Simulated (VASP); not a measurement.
# Density of states of ZnSb

ZnSb, orthorhombic, space group Pbca (No. 61); a = 6.217 Å, b = 7.737 Å and c = 8.118 Å. An r²SCAN calculation by VASP (6 × 5 × 4 k-points). The cell was relaxed with r²SCAN. Zero is the top of the valence band.

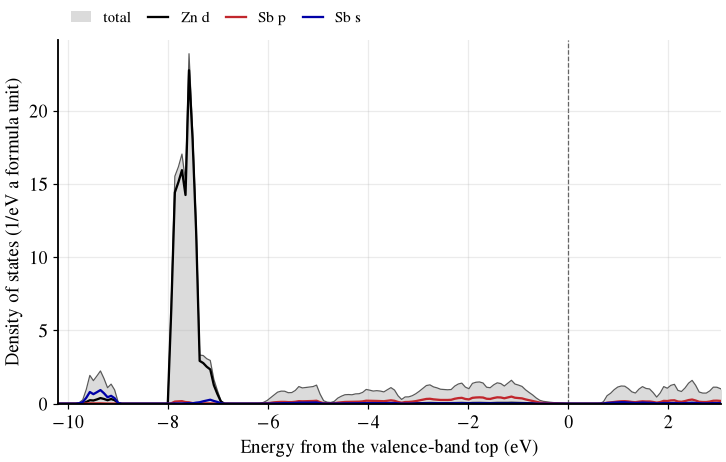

A gap of 0.56 eV parts the filled from the empty states on this mesh. A run along a band path gives 0.34 eV. The filled states reach without a break from zero down to about −6.1 eV and hold 5 electrons a formula unit. The next group, from −7.9 to −6.9 eV, holds 10 electrons: almost all Zn d. r²SCAN puts such filled d levels too high, by one to three eV. Below them, between −9.7 and −9.0 eV, lie states for 1 electron: mainly Sb s (about 40 %). The run's other 1 electron a formula unit lies deeper. Gaps from r²SCAN tend to be too small. Shares are parts of the total, and like the curves by orbital they count only what lies inside spheres round the atoms. The run leaves out spin–orbit coupling, which for Sb splits and shifts bands noticeably.

Run time: 9.6 min on 8 MPI ranks of Intel Xeon Platinum 8375C at 2.90GHz (Ice Lake), shared host (VASP, SCF and DOS, r2SCAN, ZnSb, 16 atoms, k-mesh 6×5×4, cutoff 400 eV).
